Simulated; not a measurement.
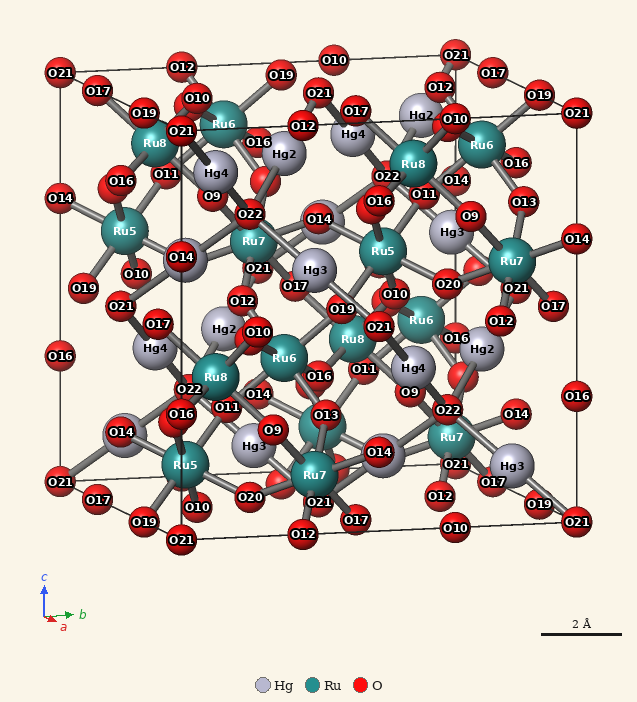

The structure of run 1 (ball-and-stick view of the cell 4 times as large as that of the calculation, set on its symmetry axes, seen slightly off an axis; atoms are numbered from 1 in the order of the input).

# Hg$_{2}$Ru$_{2}$O$_{7}$: a changed input and its effect

System: Hg$_{2}$Ru$_{2}$O$_{7}$ (Fd-3m, 22 atoms in the cell).
Method of run 1: DFT PBE+U, scalar-relativistic, plane waves, PAW, Ueff = 2.5 eV on Ru d, spin-polarised.

The structure derives from an entry of the Crystallography Open Database. Text and figures count atoms from 1; the logs count them from 0 in places.

## Input file, run 1
```yaml
crystal:
  lattice:
    - [0.0, 5.1728889708, 5.1728889708]
    - [5.1728889708, 0.0, 5.1728889708]
    - [5.1728889708, 5.1728889708, 0.0]
  atoms:
    - { symbol: Hg, position: [0.125, 0.125, 0.125] }
    - { symbol: Hg, position: [0.625, 0.125, 0.125] }
    - { symbol: Hg, position: [0.125, 0.125, 0.625] }
    - { symbol: Hg, position: [0.125, 0.625, 0.125] }
    - { symbol: Ru, position: [0.625, 0.625, 0.625], spin: 1.49 }
    - { symbol: Ru, position: [0.125, 0.625, 0.625], spin: 1.49 }
    - { symbol: Ru, position: [0.625, 0.625, 0.125], spin: -1.49 }
    - { symbol: Ru, position: [0.625, 0.125, 0.625], spin: -1.49 }
    - { symbol: O, position: [0.5574813225, 0.9425186775, 0.9425186775] }
    - { symbol: O, position: [0.6925186775, 0.3074813225, 0.6925186775] }
    - { symbol: O, position: [0.9425186775, 0.5574813225, 0.5574813225] }
    - { symbol: O, position: [0.3074813225, 0.6925186775, 0.3074813225] }
    - { symbol: O, position: [0.9425186775, 0.5574813225, 0.9425186775] }
    - { symbol: O, position: [0.6925186775, 0.6925186775, 0.3074813225] }
    - { symbol: O, position: [0.5574813225, 0.9425186775, 0.5574813225] }
    - { symbol: O, position: [0.3074813225, 0.3074813225, 0.6925186775] }
    - { symbol: O, position: [0.6925186775, 0.3074813225, 0.3074813225] }
    - { symbol: O, position: [0.9425186775, 0.9425186775, 0.5574813225] }
    - { symbol: O, position: [0.3074813225, 0.6925186775, 0.6925186775] }
    - { symbol: O, position: [0.5574813225, 0.5574813225, 0.9425186775] }
    - { symbol: O, position: [0.0, 0.0, 0.0] }
    - { symbol: O, position: [0.25, 0.25, 0.25] }
basis:
  ecutwfc: 420
  ecutrho_ratio: 4
kpoints:
  mp_grid: { grid: [4, 4, 4] }
hamiltonian:
  xc: pbe
  hubbard: { sites: [{ species: Ru, l: d, u_eff: 2.5 }] }
scf:
  occupations: { method: gaussian, width: 0.05 }
  lower_state_search: "off"
output:
  forces: true
  stress: true
  eigenvalues: true
  populations: true
magnetization:
  spin_polarized: true
relax:
  f_tol: 0.01
  max_steps: 30
  cell: { stress_tol: 0.05 }
checkpoint:
  read: start.run
  write: ck
  compress: false
  write_wavefunctions: false
  write_every: 100000
```

Launched with:
```bash
dft run input.yaml --threads 8 --pin off --max-ram 22528MiB --backend cpu --events-out ev --progress --plain --runs-dir out
```

Hardware: 8 threads of Intel Xeon (Granite Rapids), 64 GiB of memory available, shared host.

## Output, shortened to warnings, some set-up lines, iterations and results (run 1)
```
Warning: checkpoint.read: spin seed differs: saved 72346ea1c8a3…, current 9731bb97e8e2…; the loaded state replaces the seed-built initial guess (but the starting_ns of a DFT+U solve that opens without the state's occupation matrices), so the run may converge into the producing seed's basin, or, where the symmetry group that follows from this deck's starting moments and starting_ns does not hold …
Basis set: ecut = 420 eV, 5329 PW (Γ), exchange–correlation on 100×100×100 points (8 copies of the dense FFT grid, shifted against one another)
Symmetry: 8 space group operations
k-points: 18 of 64
Initial density: read from a saved state, or passed on in memory by an earlier SCF of this step, an earlier step, the calling program or the single point that the run made first
[...]
SCF iter   1: F=—  HF=-86683.724399 eV  |F-HF|=—  |Δ(HF+E_count)|=         —  Δρ=1.65e-6 (↑1.65e-6 ↓1.48e-6)  dr2=2.61e-8  dr2_m=1.02e-9  M=-0.000 μB ∫|m|=8.780 μB  β_m=0.30  …
SCF iter   2: F=—  HF=-86683.723944 eV  |F-HF|=—  |Δ(HF+E_count)|=   4.55e-4  Δρ=1.16e-6 (↑1.16e-6 ↓1.14e-6)  dr2=1.78e-8  dr2_m=8.45e-10  M=-0.000 μB ∫|m|=8.780 μB  β_m=0.39 …
SCF iter   3: F=-86683.723944 eV  HF=-86683.723944 eV  |F-HF|=1.46e-9  |Δ(HF+E_count)|=  8.73e-10  Δρ=6.01e-7 (↑5.80e-7 ↓6.01e-7)  dr2=5.37e-9  dr2_m=2.55e-10  M=0.000 μB …
SCF 1 converged in 3 iterations: F = -86683.723944 eV  dr2 = 5.37e-9
relax step   1: F+E_penalty+E_count = -86683.72394376 eV  Δ(F+E_penalty+E_count) = +0.000e0 eV  max|allowed force component| = 2.288e-1 eV/Å  Δτ_max = 0.0000 Å  P = -0.761 …
[... 68 lines ...]
SCF iter   4: F=—  HF=-86683.780070 eV  |F-HF|=—  |Δ(HF+E_count)|=   5.44e-9  Δρ=4.31e-7 (↑4.27e-7 ↓4.31e-7)  dr2=2.08e-9  dr2_m=4.95e-11  M=-0.000 μB ∫|m|=8.584 μB  β_m=0.64 …
SCF iter   5: F=—  HF=-86683.780070 eV  |F-HF|=—  |Δ(HF+E_count)|=  1.75e-10  Δρ=2.22e-7 (↑2.18e-7 ↓2.22e-7)  dr2=5.38e-10  dr2_m=1.25e-11  M=-0.000 μB ∫|m|=8.584 μB  …
SCF iter   6: F=-86683.780070 eV  HF=-86683.780070 eV  |F-HF|=8.73e-11  |Δ(HF+E_count)|=  5.82e-11  Δρ=1.08e-7 (↑1.06e-7 ↓1.08e-7)  dr2=1.14e-10  dr2_m=3.31e-12  M=-0.000 μB …
SCF 9 converged in 6 iterations: F = -86683.780070 eV  dr2 = 1.14e-10
relax step   9: F+E_penalty+E_count = -86683.78007021 eV  Δ(F+E_penalty+E_count) = +3.410e-4 eV  max|allowed force component| = 2.256e-3 eV/Å  Δτ_max = 0.0000 Å  P = -0.000 …
basis re-selected at this cell: Δ(F+E_penalty+E_count) = +3.410e-4 eV, ΔP = -0.001 GPa vs the last step (what re-selecting the basis moved, of the pressure what is left beyond the Pulay correction that the steps carried, after the strain that the cell walked since its last selection, with what the …
SCF converged after 6 iterations
Magnetization: -0.0000 μB (114.0000 up, 114.0000 down)
Absolute magnetization: 8.6178 μB (∫|ρ↑−ρ↓|, with the PAW one-centre terms)
Spin contamination: 4.8972 ħ² per cell (⟨S²⟩ above its minimum at these occupations)
Per-site moments (μB) at R_I (Å): [(-0.01152999602214666, 0.9232235712589132), (-0.011529996022146681, 0.9232235712589134), (0.01152995545435117, 0.923223510814533), (0.011529955454351435, 0.923223510814533), (1.3228641497251272, 0.8002158155386818), (1.3228641497251248, 0.8002158155386817), …
Free energy (F): -86683.780070 eV
Harris-Foulkes:  -86683.780070 eV  (|F-HF|=8.73e-11)
Internal energy: -86683.777589 eV  (E = F + TS)
E sigma→0 (E₀):  -86683.778829 eV
Entropy (-TS):   -0.002482 eV (-0.113 meV/atom)
Fermi energy:    11.030600 eV
--- Per-component energies (eV) ---
  E_band       = -2571.463002
  E_kinetic    = 6862.079791
  E_local      = -22117.188033  (includes V_loc(G=0)·N_el)
  E_nonlocal   = 2342.883053
  E_hartree    = 8387.455596
  E_xc         = -2651.369600
  E_vxc        = -3290.313536  (∫ρ·V_xc dr)
  E_hubbard    = 9.215671  (on-site DFT+U / exact-exchange correction)
  E_vhub       = -11.750350  (the Hubbard potential's part of the band-sum identity)
  E_paw        = -55823.780910  (= ΣΔE_a)
  E_vpaw       = -3132.121543  (= ΣTr[D̂ρ^β])
[...]
```

For run 2 the input was changed thus:
```diff
-    - { symbol: Ru, position: [0.625, 0.625, 0.625], spin: 1.49 }
-    - { symbol: Ru, position: [0.125, 0.625, 0.625], spin: 1.49 }
-    - { symbol: Ru, position: [0.625, 0.625, 0.125], spin: -1.49 }
-    - { symbol: Ru, position: [0.625, 0.125, 0.625], spin: -1.49 }
+    - { symbol: Ru, position: [0.625, 0.625, 0.625], spin: 1.52 }
+    - { symbol: Ru, position: [0.125, 0.625, 0.625], spin: 1.52 }
+    - { symbol: Ru, position: [0.625, 0.625, 0.125], spin: 1.52 }
+    - { symbol: Ru, position: [0.625, 0.125, 0.625], spin: 1.52 }
-  max_steps: 30
-  cell: { stress_tol: 0.05 }
+  max_steps: 40
```

What does this change do to the results?

With the same functional and potentials, run 2 lies 17.2 meV per atom higher. The net moment of the cell goes from 0.00 to 11.11 μB. The volume per atom goes from 12.55 to 12.58 Å³. The irreducible k-points go from 18 to 8. On the same kind of shared host run 2 took about 0.057 times as long.

## Output, shortened to warnings, some set-up lines, iterations and results (run 2)
```
Warning: output.stress: scf.convergence.dr2_threshold = 1e-7 eV (the SCF's general default) is looser than the 2.2e-9 eV advised for a printed stress (1e-10 eV for each atom of the cell: 22). What an SCF threshold leaves in a stress goes as its square root, and in the free energy as the threshold itself, and one threshold admits the most on a small cell: of the crystals measured, under no hybrid …
Warning: checkpoint.read: spin seed differs: saved c7714fadab21…, current 4be499b74aad…; the loaded state replaces the seed-built initial guess (but the starting_ns of a DFT+U solve that opens without the state's occupation matrices), so the run may converge into the producing seed's basin, or, where the symmetry group that follows from this deck's starting moments and starting_ns does not hold …
Basis set: ecut = 420 eV, 5329 PW (Γ), exchange–correlation on 100×100×100 points (8 copies of the dense FFT grid, shifted against one another)
Symmetry: 48 space group operations
k-points: 8 of 64
Initial density: read from a saved state, or passed on in memory by an earlier SCF of this step, an earlier step, the calling program or the single point that the run made first
[...]
SCF iter   1: F=—  HF=-86683.401890 eV  |F-HF|=—  |Δ(HF+E_count)|=         —  Δρ=2.14e-6 (↑1.57e-6 ↓2.14e-6)  dr2=1.63e-8  dr2_m=6.17e-9  M=11.109 μB ∫|m|=11.158 μB  β_m=0.30 …
SCF iter   2: F=—  HF=-86683.401434 eV  |F-HF|=—  |Δ(HF+E_count)|=   4.56e-4  Δρ=2.07e-6 (↑1.07e-6 ↓2.07e-6)  dr2=2.04e-8  dr2_m=3.93e-9  M=11.109 μB ∫|m|=11.158 μB  β_m=0.30 …
SCF iter   3: F=-86683.401434 eV  HF=-86683.401434 eV  |F-HF|=5.41e-9  |Δ(HF+E_count)|=  4.51e-10  Δρ=1.68e-6 (↑9.09e-7 ↓1.68e-6)  dr2=1.19e-8  dr2_m=2.87e-9  M=11.109 μB …
SCF 1 converged in 3 iterations: F = -86683.401434 eV  dr2 = 1.19e-8
relax step   1: F+E_penalty+E_count = -86683.40143368 eV  Δ(F+E_penalty+E_count) = +0.000e0 eV  max|allowed force component| = 4.612e-3 eV/Å  Δτ_max = 0.0000 Å  (3 SCF iters, …
SCF converged after 3 iterations
Magnetization: 11.1088 μB (119.5544 up, 108.4456 down)
Absolute magnetization: 11.1632 μB (∫|ρ↑−ρ↓|, with the PAW one-centre terms)
Spin contamination: 0.0909 ħ² per cell (⟨S²⟩ above its minimum at these occupations)
Per-site moments (μB) at R_I (Å): [(0.04237543282875402, 0.9239697348067598), (0.04237543282875405, 0.9239697348067598), (0.04237543282875429, 0.9239697348067598), (0.04237543282875404, 0.9239697348067598), (1.385342342773868, 0.8075730516545709), (1.3853423427738654, 0.8075730516545699), …
Free energy (F): -86683.401434 eV
Harris-Foulkes:  -86683.401434 eV  (|F-HF|=5.41e-9)
Internal energy: -86683.390941 eV  (E = F + TS)
E sigma→0 (E₀):  -86683.396187 eV
Entropy (-TS):   -0.010492 eV (-0.477 meV/atom)
Fermi energy:    11.136861 eV
--- Per-component energies (eV) ---
  E_band       = -2576.803167
  E_kinetic    = 6860.793638
  E_local      = -22126.285165  (includes V_loc(G=0)·N_el)
  E_nonlocal   = 2344.564924
  E_hartree    = 8389.321234
  E_xc         = -2650.892191
  E_vxc        = -3289.656240  (∫ρ·V_xc dr)
  E_hubbard    = 9.109188  (on-site DFT+U / exact-exchange correction)
  E_vhub       = -11.961010  (the Hubbard potential's part of the band-sum identity)
  E_paw        = -55824.293358  (= ΣΔE_a)
  E_vpaw       = -3132.939792  (= ΣTr[D̂ρ^β])
  E_aug_tail   = 0.036784  (compensation charges beyond the density's cutoff)
  E_ewald      = -23685.745994
  E_smearing   = -0.010492  (= −TS)
  E_closure    = 0.000000  (closes the sum)
  Σ components = -86683.401434   (vs F -86683.401434, Δ=0.00e0)
--- Forces (eV/Å), atoms counted from 1 ---
  atom   1  Hg     0.00000000    -0.00000000     0.00000000
  atom   2  Hg     0.00000000     0.00000000    -0.00000000
  atom   3  Hg     0.00000000    -0.00000000     0.00000000
  atom   4  Hg     0.00000000    -0.00000000     0.00000000
  atom   5  Ru     0.00000000    -0.00000000    -0.00000000
  atom   6  Ru     0.00000000    -0.00000000     0.00000000
  atom   7  Ru     0.00000000    -0.00000000     0.00000000
[...]
```

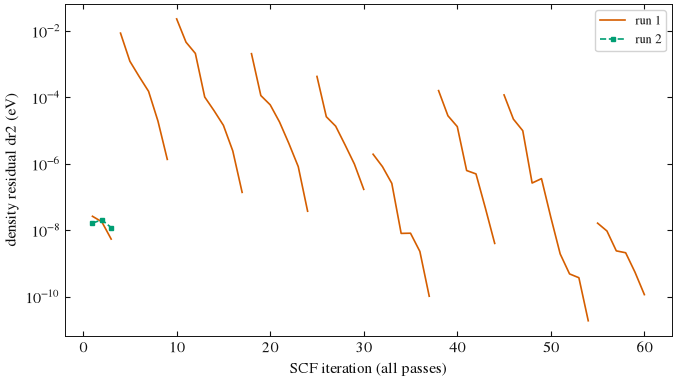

Convergence of the two runs: density residual dr2 against the SCF iteration. A break in a curve parts two SCF passes. Run 1 takes 60 iterations in all, and run 2 takes 3.

## The two runs side by side

| quantity | run 1 | run 2 |
| --- | --- | --- |
| outcome | converged | converged |
| free energy per atom (eV) | −3940.1718 | −3940.1546 |
| energy per atom, smearing taken to zero (eV) | −3940.1718 | −3940.1544 |
| net moment of the cell (μB) | 0.00 | 11.11 |
| absolute moment of the cell (μB) | 8.62 | 11.16 |
| pressure (GPa) | 0.00 | 0.00 |
| volume per atom (Å³) | 12.55 | 12.58 |
| largest force (eV/Å) | 0.002 | 0.005 |
| irreducible k-points | 18 | 8 |
| plane waves at Γ | – | 5329 |
| wall time (shared host) | 70 s | 4 s |

For both runs: Spin–orbit coupling is left out, which matters for Hg. For run 2: Warnings: the SCF threshold is looser than advised for the printed stress.
